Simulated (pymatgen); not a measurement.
# LiMg: X-ray and neutron lines compared

LiMg (space group Pm3̄m, No. 221), with a = 3.415 Å (computed by DFT). Both patterns were computed from this one structure by kinematic theory, for X-rays of 0.8266 Å and neutrons of 1.494 Å (nuclear scattering alone). The axis Q = 4π sin θ/λ doesn’t depend on the wavelength, so lines of the same planes stand at the same place.

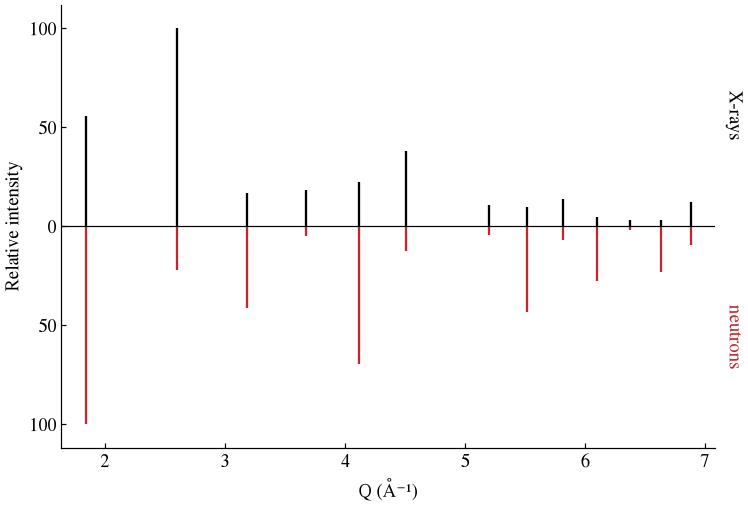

In the range that both cover, (110) (d = 2.415 Å) is the strongest line with X-rays and (100) (d = 3.415 Å) with neutrons. (210) goes from 22 % with X-rays to 70 % with neutrons. (110) goes from 100 % with X-rays to 22 % with neutrons. X-rays scatter from electrons, so Mg with 12 of them outweighs Li with 3, and the atoms' scattering falls off towards high Q. Neutrons scatter from nuclei, without such a fall-off, and with scattering lengths that have nothing to do with the number of electrons: 5.4 fm for Mg and −1.9 fm for Li. The negative sign of Li means a phase opposite to that of the other nuclei. The X-ray pattern was computed with the atoms at rest, the neutron pattern with B factors of 1.4 to 1.5 Å². Both patterns are scaled to their strongest line in the range shown; lines under about 0.5 % are missing. The run says nothing on whether this crystal structure is the stable one.

Run times and hardware (pymatgen, LiMg), all on 1 thread of Arm Neoverse V2, shared host:

| run | wall time |
| --- | --- |
| X-ray powder pattern | 1.4 s |
| neutron powder pattern | 1.4 s |
